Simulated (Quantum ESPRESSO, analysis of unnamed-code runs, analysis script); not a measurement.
# How much does a low cutoff cost V_F in KMgF3 (Pm-3m)? (Quantum ESPRESSO)

Aim: the levels and formation energies of V_F in KMgF3 (Pm-3m), first at a low plane-wave cutoff, which gives cheap structures, then at a higher one. The model is a cell of 60 host atoms with 1 F taken out.

Program: Quantum ESPRESSO 7.5. Level of theory: two cutoffs on one cell. Results are calculated unless marked as measured.

## (1) The structure

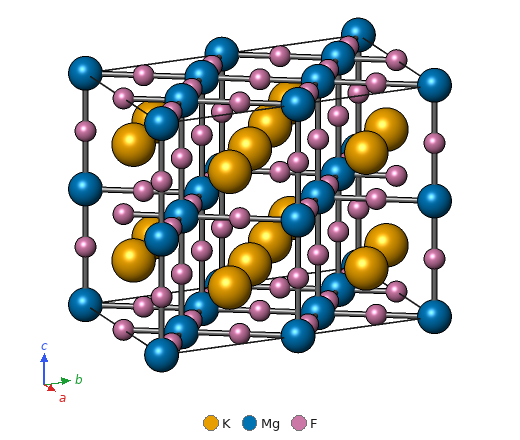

Start, viewed slightly off an axis; potassium orange, magnesium blue, fluorine pink. Some periodic images of atoms are drawn too.

The cell holds 59 atoms: 12 K, 12 Mg and 35 F. Its edges and angles: a = 8.887 Å, b = 11.242 Å, c = 7.949 Å, α = 90.0°, β = 90.0°, γ = 108.4°. It derives from KMgF3 (space group Pm-3m). Nearest the centre at fractional (0.500, 0.500, 0.500): Mg51 at 1.99 Å, Mg20 at 1.99 Å, F28 at 2.81 Å, F59 at 2.81 Å, F58 at 2.81 Å, F42 at 2.81 Å, F56 at 2.81 Å, F11 at 2.81 Å.

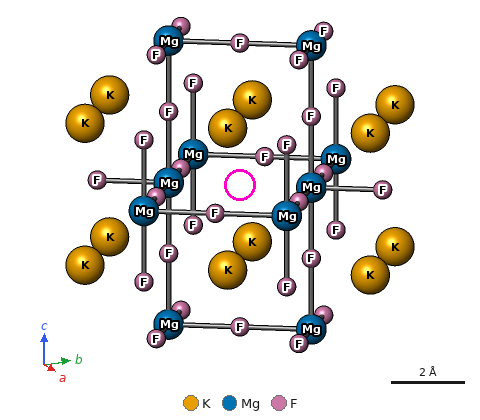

The atoms within 5 Å of the centre. A ring marks the centre wherever it is empty.

Coordinates:

```
CELL_PARAMETERS angstrom
7.94897 3.97449 0.00000
-7.94897 7.94897 0.00000
0.00000 0.00000 7.94897
ATOMIC_POSITIONS crystal
K 0.00000 0.25000 0.25000
K 0.33333 0.08333 0.25000
K 0.66667 0.41667 0.25000
Mg 0.00000 0.00000 0.00000
Mg 0.33333 0.33333 0.00000
Mg 0.66667 0.16667 0.00000
F 0.16667 0.16667 0.00000
F 0.50000 0.00000 0.00000
F 0.83333 0.33333 0.00000
F 0.00000 0.00000 0.25000
F 0.33333 0.33333 0.25000
F 0.66667 0.16667 0.25000
F 0.16667 0.41667 0.00000
F 0.50000 0.25000 0.00000
F 0.83333 0.08333 0.00000
K 0.00000 0.25000 0.75000
K 0.33333 0.08333 0.75000
K 0.66667 0.41667 0.75000
Mg 0.00000 0.00000 0.50000
Mg 0.33333 0.33333 0.50000
Mg 0.66667 0.16667 0.50000
F 0.16667 0.16667 0.50000
F 0.50000 0.00000 0.50000
F 0.83333 0.33333 0.50000
F 0.00000 0.00000 0.75000
F 0.33333 0.33333 0.75000
F 0.66667 0.16667 0.75000
F 0.16667 0.41667 0.50000
F 0.50000 0.25000 0.50000
F 0.83333 0.08333 0.50000
K 0.00000 0.75000 0.25000
K 0.33333 0.58333 0.25000
K 0.66667 0.91667 0.25000
Mg 0.00000 0.50000 0.00000
Mg 0.33333 0.83333 0.00000
Mg 0.66667 0.66667 0.00000
F 0.16667 0.66667 0.00000
F 0.50000 0.50000 0.00000
F 0.83333 0.83333 0.00000
F 0.00000 0.50000 0.25000
F 0.33333 0.83333 0.25000
F 0.66667 0.66667 0.25000
F 0.16667 0.91667 0.00000
F 0.50000 0.75000 0.00000
F 0.83333 0.58333 0.00000
K 0.00000 0.75000 0.75000
K 0.33333 0.58333 0.75000
K 0.66667 0.91667 0.75000
Mg 0.00000 0.50000 0.50000
Mg 0.33333 0.83333 0.50000
Mg 0.66667 0.66667 0.50000
F 0.16667 0.66667 0.50000
F 0.83333 0.83333 0.50000
F 0.00000 0.50000 0.75000
F 0.33333 0.83333 0.75000
F 0.66667 0.66667 0.75000
F 0.16667 0.91667 0.50000
F 0.50000 0.75000 0.50000
F 0.83333 0.58333 0.50000
```

Screening for the image-charge correction: ε∞ = 2.12, ε0 = 6.75, from a response run on this crystal (DFPT, PBEsol, ph.x of Quantum ESPRESSO) at that run's own cell.

The cell's shortest repeat is 7.9 Å.

## (2) The charge states at 27 Ry

Each charge needs its own total energy at its own relaxed structure. The first state starts from small random displacements of the atoms near the defect, and the others from the structure of a charge already relaxed. A uniform background keeps charged cells neutral.

Method: Quantum ESPRESSO plane-wave DFT, PBEsol, GBRV 1.5 PBEsol potentials. One state in full; the table below says how the others differ.

Input file pw.in:

```
&CONTROL
  calculation = 'relax'
  prefix = 'pwscf'
  outdir = './tmp'
  pseudo_dir = './pseudo'
  tprnfor = .true.
  disk_io = 'low'
  nstep = 70
  forc_conv_thr = 0.0019
  etot_conv_thr = 0.0001
/
&SYSTEM
  ibrav = 0
  nat = 59
  ntyp = 3
  ecutwfc = 27
  ecutrho = 216
  nbnd = 241
  occupations = 'fixed'
  tot_charge = -1
  nosym = .true.
/
&ELECTRONS
  conv_thr = 6d-08
  electron_maxstep = 100
  mixing_beta = 0.5
/
&IONS
  ion_dynamics = 'bfgs'
/
ATOMIC_SPECIES
K     39.0983 k_pbesol_v1.4.uspp.F.UPF
Mg    24.3050 mg_pbesol_v1.4.uspp.F.UPF
F     18.9984 f_pbesol_v1.4.uspp.F.UPF
CELL_PARAMETERS angstrom
   7.9489736784    3.9744868392    0.0000000000
  -7.9489736784    7.9489736784    0.0000000000
   0.0000000000    0.0000000000    7.9489736784
ATOMIC_POSITIONS crystal
K      0.0000000000    0.2500000000    0.2500000000
K      0.3333333333    0.0833333334    0.2500000000
K      0.6652834140    0.4148965187    0.2557754300
[... 7 atom lines left out ...]
F      0.3345033871    0.3359428477    0.2447761631
[... 6 atom lines left out ...]
K      0.6710068565    0.4171481344    0.7457993939
[... 1 atom line left out ...]
Mg     0.3351258745    0.3379884754    0.4992563967
[... 5 atom lines left out ...]
F      0.3361967145    0.3358253029    0.7450976989
[... 1 atom line left out ...]
F      0.1674906118    0.4128866334    0.5026505022
F      0.5041339928    0.2482351101    0.4978372409
[... 2 atom lines left out ...]
K      0.3326372678    0.5844743120    0.2559633982
[... 14 atom lines left out ...]
K      0.3326607679    0.5807136724    0.7448003050
[... 3 atom lines left out ...]
Mg     0.6704306622    0.6687140264    0.4953979435
[... 6 atom lines left out ...]
F      0.5010485465    0.7462819294    0.5025777185
F      0.8294769002    0.5816934938    0.5046820189
K_POINTS crystal
1
0.25 0.25 0.25 1.0
```

Input file pp_potential.in:

```
&INPUTPP
  prefix = 'pwscf'
  outdir = './tmp'
  filplot = 'potential.dat'
  plot_num = 11
/
&PLOT
  nfile = 1
  filepp(1) = 'potential.dat'
  iflag = 3
  output_format = 6
  fileout = 'potential.cube'
/
```

Command:

```
> OMP_NUM_THREADS=1 mpirun -n 4 pw.x -in pw.in > pw.out
> OMP_NUM_THREADS=1 mpirun -n 4 pp.x -in pp_potential.in > pp_potential.out
```

What it wrote:

```text
[shortened: banners, details of potentials and solvers, and blank lines are left out]
     one sub-group per band group will be used
     scalapack distributed-memory algorithm (size of sub-group:  2*  2 procs)
     bravais-lattice index     =            0
     lattice parameter (alat)  =      16.7944  a.u.
     unit-cell volume          =    5084.1814 (a.u.)^3
     number of atoms/cell      =           59
     number of atomic types    =            3
     number of electrons       =       474.00
     number of Kohn-Sham states=          241
     kinetic-energy cutoff     =      27.0000  Ry
     charge density cutoff     =     216.0000  Ry
     scf convergence threshold =      6.0E-08
     mixing beta               =       0.5000
     number of iterations used =            8  plain     mixing
     energy convergence thresh.=      1.0E-04
     force convergence thresh. =      1.9E-03
     Exchange-correlation= SLA  PW   PSX  PSC
                           (   1   4  10   8   0   0   0)
[...]
total energy              =   -3887.99089814 Ry
     estimated scf accuracy    <          4.4E-09 Ry
     iteration #  6     ecut=    27.00 Ry     beta= 0.50
[...]
k = 0.0932 0.3727 0.2795 ( 12040 PWs)   bands (ev):
   -68.1543 -68.1191 -68.1172 -68.0770 -68.0418 -68.0405 -68.0172 -68.0108
[...]
highest occupied, lowest unoccupied level (ev):     8.4740   10.6892
!    total energy              =   -3887.99089814 Ry
     estimated scf accuracy    <          4.0E-10 Ry
[...]
convergence has been achieved in   6 iterations
     Forces acting on atoms (cartesian axes, Ry/au):
     atom    1 type  1   force =     0.00000966    0.00006088   -0.00015437
[...]
Total force =     0.004976     Total SCF correction =     0.000062
[...]
bfgs converged in  16 scf cycles and  15 bfgs steps
[...]
End of BFGS Geometry Optimization
     Final energy             =   -3887.9908981439 Ry
[...]
ATOMIC_POSITIONS (crystal)
K                0.0070985798        0.2502314685        0.2560587198
[...]
JOB DONE.
```

The job ended after 14 min (4 MPI ranks of Arm Neoverse V1, shared host; peak memory 1.5 GiB).

The runs, on 4 MPI ranks of Arm Neoverse V1, shared host:

```tsv
charge	moment held (μB)	k-points	occupations	outcome	force calls	largest force component (eV/Å)	time
−1	no spin	one point at (¼, ¼, ¼)	fixed	converged	16	0.046	14 min
+1	no spin	one point at (¼, ¼, ¼)	fixed	converged	20	0.034	17 min
0	1	one point at (¼, ¼, ¼)	fixed	converged	14	0.027	27 min
```

## (3) The charge states at 40 Ry

Each charge needs its own total energy at its own relaxed structure. These runs start from structures relaxed at a lower cutoff in the same cell. A uniform background keeps charged cells neutral.

Method: Quantum ESPRESSO plane-wave DFT, PBEsol, GBRV 1.5 PBEsol potentials. One state in full; the table below says how the others differ.

Input file pw.in:

```
&CONTROL
  calculation = 'relax'
  prefix = 'pwscf'
  outdir = './tmp'
  pseudo_dir = './pseudo'
  tprnfor = .true.
  disk_io = 'low'
  nstep = 70
  forc_conv_thr = 0.00097
  etot_conv_thr = 0.0001
/
&SYSTEM
  ibrav = 0
  nat = 59
  ntyp = 3
  ecutwfc = 40
  ecutrho = 324
  nbnd = 241
  occupations = 'fixed'
  tot_charge = -1
  nosym = .true.
/
&ELECTRONS
  conv_thr = 6d-08
  electron_maxstep = 100
  mixing_beta = 0.5
/
&IONS
  ion_dynamics = 'bfgs'
/
ATOMIC_SPECIES
K     39.0983 k_pbesol_v1.4.uspp.F.UPF
Mg    24.3050 mg_pbesol_v1.4.uspp.F.UPF
F     18.9984 f_pbesol_v1.4.uspp.F.UPF
CELL_PARAMETERS angstrom
   7.9489736784    3.9744868392    0.0000000000
  -7.9489736784    7.9489736784    0.0000000000
   0.0000000000    0.0000000000    7.9489736784
ATOMIC_POSITIONS crystal
K      0.0070985798    0.2502314685    0.2560587198
K      0.3322214928    0.0878567312    0.2555686396
K      0.6706308730    0.4145367396    0.2441061984
[... 7 atom lines left out ...]
F      0.3268455035    0.3265460629    0.2454197877
[... 6 atom lines left out ...]
K      0.6707245027    0.4144587345    0.7557228351
[... 1 atom line left out ...]
Mg     0.3567442348    0.3560371069    0.4996619912
[... 5 atom lines left out ...]
F      0.3272670771    0.3263924021    0.7542459493
[... 1 atom line left out ...]
F      0.1575321640    0.4116571920    0.4998426704
F      0.4963363250    0.2418879603    0.4992566310
[... 2 atom lines left out ...]
K      0.3300343039    0.5857297470    0.2439912415
[... 9 atom lines left out ...]
F      0.6736468124    0.6732497605    0.2455526332
[... 4 atom lines left out ...]
K      0.3300914650    0.5855433926    0.7557327348
[... 3 atom lines left out ...]
Mg     0.6439086604    0.6436631345    0.5001460107
[... 6 atom lines left out ...]
F      0.5042325332    0.7580135147    0.4996502778
F      0.8433084432    0.5885654136    0.5003294636
K_POINTS crystal
1
0.25 0.25 0.25 1.0
```

pp_potential.in is that of step 2.

What it wrote:

```text
[shortened: banners, details of potentials and solvers, and blank lines are left out]
[banner, memory and clock lines left out]
     one sub-group per band group will be used
     bravais-lattice index     =            0
     lattice parameter (alat)  =      16.7944  a.u.
     unit-cell volume          =    5084.1814 (a.u.)^3
     number of atoms/cell      =           59
     number of atomic types    =            3
     number of electrons       =       474.00
     number of Kohn-Sham states=          241
     kinetic-energy cutoff     =      40.0000  Ry
     charge density cutoff     =     324.0000  Ry
     scf convergence threshold =      6.0E-08
     mixing beta               =       0.5000
     number of iterations used =            8  plain     mixing
     energy convergence thresh.=      1.0E-04
     force convergence thresh. =      9.7E-04
     Exchange-correlation= SLA  PW   PSX  PSC
                           (   1   4  10   8   0   0   0)
     nstep                     =           70
[...]
energy             new  =   -3890.2397354238 Ry
     new trust radius        =       0.0022553567 bohr
[...]
ATOMIC_POSITIONS (crystal)
K                0.0070079917        0.2502150549        0.2559714499
[...]
Self-consistent Calculation
[...]
k = 0.0932 0.3727 0.2795 ( 21704 PWs)   bands (ev):
   -67.8882 -67.8610 -67.8610 -67.7982 -67.7717 -67.7711 -67.7267 -67.7261
[...]
highest occupied, lowest unoccupied level (ev):     8.4812   10.6999
!    total energy              =   -3890.24017119 Ry
[...]
convergence has been achieved in   7 iterations
     Forces acting on atoms (cartesian axes, Ry/au):
     atom    1 type  1   force =     0.00002885   -0.00002956   -0.00016319
[...]
Total force =     0.003137     Total SCF correction =     0.000043
[...]
bfgs converged in   6 scf cycles and   5 bfgs steps
[...]
End of BFGS Geometry Optimization
     Final energy             =   -3890.2401711865 Ry
[...]
ATOMIC_POSITIONS (crystal)
K                0.0061940045        0.2500684026        0.2551797676
```

It took 8.4 min on 4 MPI ranks; peak memory 2.3 GiB.

The runs, on 4 MPI ranks of Arm Neoverse V1, shared host:

```tsv
charge	moment held (μB)	k-points	occupations	outcome	force calls	largest force component (eV/Å)	time
−1	no spin	one point at (¼, ¼, ¼)	fixed	converged	6	0.019	8.4 min
+1	no spin	one point at (¼, ¼, ¼)	fixed	converged	3	0.022	4.5 min
0	1	one point at (¼, ¼, ¼)	fixed	converged	4	0.025	11 min
```

## (4) Corrections

A charged cell interacts with its periodic copies and the background. The energy of a point charge, screened by the host's static dielectric constant, removes the leading part. The potential at far atoms (Gaussian weight of 0.7 Å), less the host's and less the model's, gives a shift, which enters times the charge. Each cutoff has its own host run, band edges and elemental references.

The cutoff of 27 Ry, by state, in eV:

```tsv
charge	moment (μB)	energy over the host, electrons at the valence top	point-charge term	shift at far sites	its spread	correction
−1	0	670.217	0.325	-0.056	0.163	0.381
+1	0	658.425	0.325	-0.164	0.146	0.161
0	1	664.073	0.000	-0.114	0.021	0.000
```

The cutoff of 40 Ry, by state, in eV:

```tsv
charge	moment (μB)	energy over the host, electrons at the valence top	point-charge term	shift at far sites	its spread	correction
−1	0	670.846	0.325	-0.058	0.176	0.383
+1	0	659.019	0.325	-0.161	0.142	0.164
0	1	664.657	0.000	-0.111	0.019	0.000
```

## (5) Side by side

Gap and levels in eV, each from its own valence top; in brackets without the correction:

```tsv
cutoff	gap	(+1/0)	(0/−1)
27 Ry	7.166	5.486 (5.648)	6.526 (6.145)
40 Ry	7.196	5.475 (5.638)	6.572 (6.189)
```

Formation energies in eV, Fermi level at the valence top, the exchanged atoms taken from or given to their elements:

```tsv
charge	27 Ry	40 Ry	difference
+1	1.292	1.295	0.003
0	6.779	6.769	-0.010
−1	13.304	13.341	0.037
```

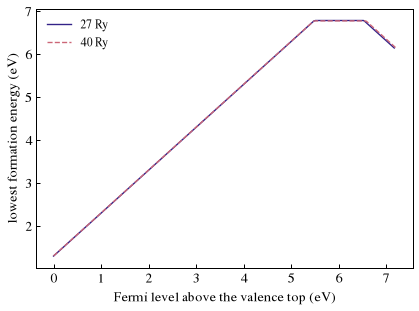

Lowest formation energy against the Fermi level, by cutoff.

## (6) What came out

```yaml
difference_in_the_gap: 0.030 eV
largest_difference_in_a_level: 0.046 eV
largest_difference_in_a_formation_energy: 0.037 eV
```

In words: The corrected levels differ by at most 0.046 eV, at (0/−1), the gaps by 0.030 eV and the formation energies by 0.037 eV. The cutoff of 27 Ry gives (+1/0) at 5.49 and (0/−1) at 6.53 eV above the valence top, in a gap of 7.17 eV (charges −1 to +1 were run). The cutoff of 40 Ry gives (+1/0) at 5.47 and (0/−1) at 6.57 eV above the valence top, in a gap of 7.20 eV (charges −1 to +1 were run). From the first structures the second relaxations gained at most 0.006 eV. The remarks that follow take the numbers of the cutoff of 40 Ry. The potential shift scatters over the far sites; times the charge that is up to 0.18 eV, a measure of how far the corrections hold. The elemental reference is the F2 molecule, taken at 0 K, with no correction of the binding and no zero-point energy. Core time for the states listed: 3.8 h with the cutoff of 27 Ry, the first from displaced ideal sites and the others chained to it, 1.6 h with the cutoff of 40 Ry from relaxed ones, on shared hosts. Two cutoffs alone don't show that the higher one is converged. Keep in mind: one k-point off the zone centre stands for the whole zone; periodic copies of the defect are only 7.9 Å apart; PBEsol makes the gap too small and tends to spread out bound carriers.

[Logs are printed without paths, hosts, clocks, repeated set-up lines and the standing remarks that a program may print on its own settings, such as how far it seeks lower states.]

[Hosts, paths, dates, database ids (printed as entryN), source tags and the programs' standing remarks are cut or masked in the printed files.]

[Where a table of states has a column of steps, it counts the stored structures, which are thinned; the runs took as many ionic steps or more.]

[For some hosts the program warned that the k-mesh of the response run may be too coarse for force constants and the static dielectric constant; such warnings are not shown here.]
